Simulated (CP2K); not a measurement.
Consider Ge4W3 (slab).

```
CELL_PARAMETERS angstrom
3.32000 0.00000 0.00000
0.00000 3.32000 0.00000
0.00000 0.00000 23.19200
ATOMIC_POSITIONS crystal
W 0.50000 0.50000 0.32339
Ge 0.00000 0.00000 0.38227
Ge 0.50000 0.50000 0.44112
W 0.00000 0.00000 0.50000
Ge 0.50000 0.50000 0.55888
Ge 0.00000 0.00000 0.61773
W 0.50000 0.50000 0.67661
```

Not relaxed (largest force 2.0 eV/Å).

These are results of Kohn-Sham DFT of a periodic cell, PBE, GTH-PBE with UZH-TZVP basis (CP2K), not measurements.

**Predict the valence pseudo-density and electron localisation function between the atoms.**

Ge–Ge (2.73 Å): the density is about 0.3 e/Å³ at the midpoint; the ELF is about 0.30 at the midpoint.
Ge–W (2.73 Å): the density is about 0.43 e/Å³ at the midpoint, with its minimum of 0.31 e/Å³ about 1.2 Å from Ge; the ELF is about 0.55 at the midpoint.

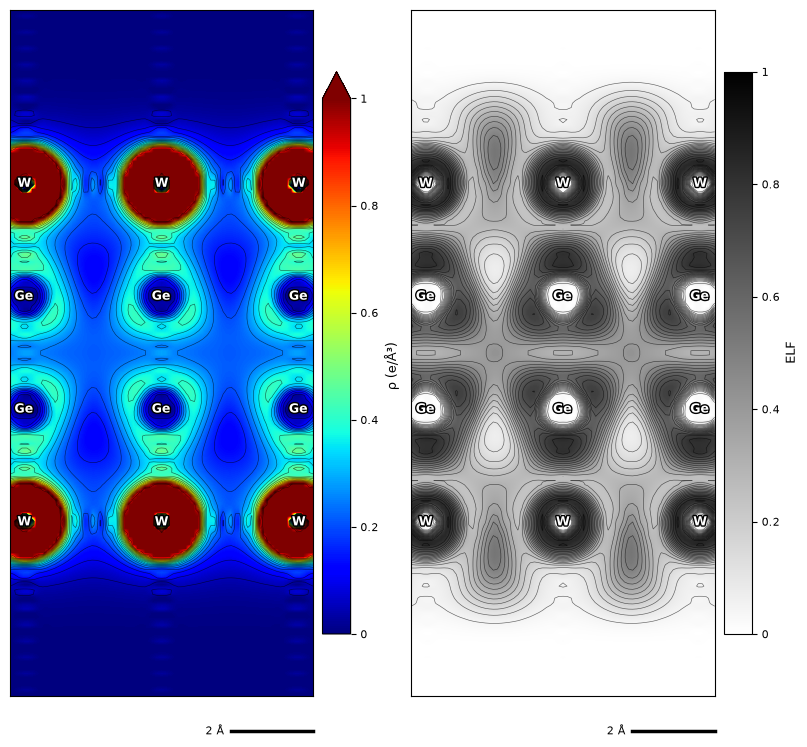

Computed valence pseudo-density and electron localisation function on the (100) plane of the calculation cell, a cut from vacuum to vacuum, in this order. 

Time and hardware: the CP2K run behind this took 72 s (wall time) on 2 MPI ranks of Arm Neoverse V1. Command: `OMP_NUM_THREADS=1 mpirun -n 2 cp2k.psmp -i ge4w3_workfunction.inp -o ge4w3_workfunction.out`. The host was shared, so the time is rough.
